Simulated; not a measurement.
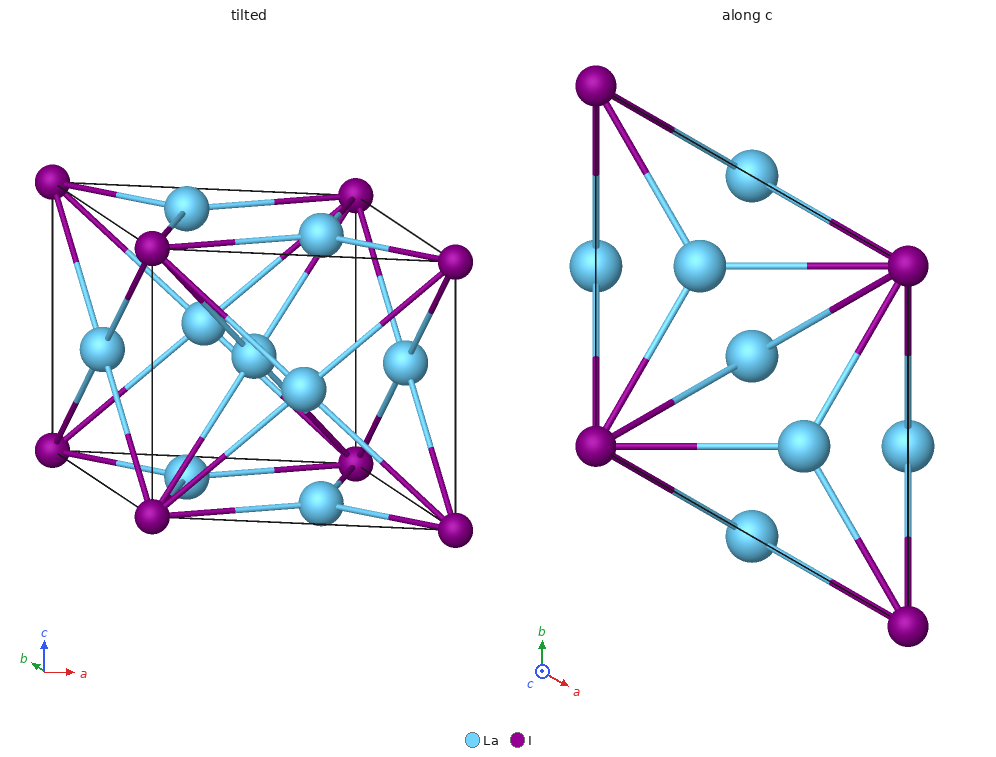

Ball-and-stick representation of a periodic structure, projected slightly off an axis and along the c axis. Atoms at the boundary of the conventional unit cell (the box) are drawn once for each face, edge or corner they touch. Cell: a = 6.71 Å, b = 6.71 Å, c = 5.98 Å, α = 90.00°, β = 90.00°, γ = 120.00°.

Origin of the cell: a structure type filled with these elements by a generator (whether the compound takes this form wasn't checked). Earlier steps of the study may have refined or changed the cell and positions. It was run through an electronic-structure code as a DFT input.

> What can be read from this drawing?

The solid is La$_{5}$I. It belongs to space group P6/mmm (No. 191) and has a primitive hexagonal lattice. Prototype: CaCu₅ type. Cell content 5 La, 1 I; Z = 1.

Level of theory and settings: DFT PBE, scalar-relativistic, plane waves, PAW, a cutoff energy of 420 eV, a 6×6×6 grid in reciprocal space, Gaussian smearing of 0.1 eV, no spin polarisation.

> Metal, semiconductor or insulator?

A metal: bands cross the Fermi level.

> List the Bader charges.

La +0.04 to +0.38 e; I -0.89 e.

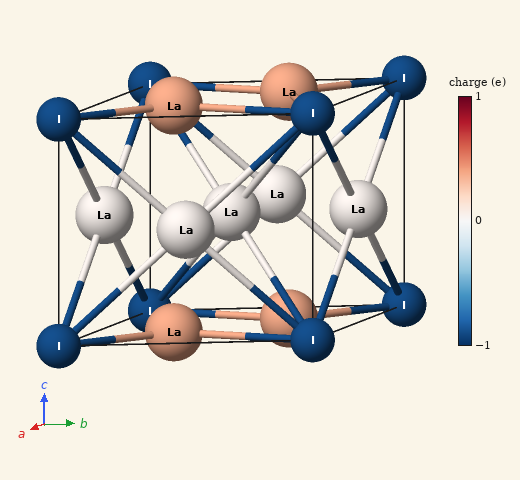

The atoms coloured by those charges. The run's cell of 6 atoms is drawn.

> Is the structure in equilibrium?

Yes. All forces vanish to within 0.01 eV/Å. The pressure is 0.0 GPa, close to zero.

Cost: the PBE single point behind this (6 atoms in its input) needed 2 min on one thread of Intel Xeon Platinum 8375C (Ice Lake), with a peak memory of 1.1 GiB. The command was `dft run input.yaml --threads 1 --pin off --max-ram 2560MiB --backend cpu --events-out ev --progress --plain --runs-dir out`. The host was shared, and the program was a development build.
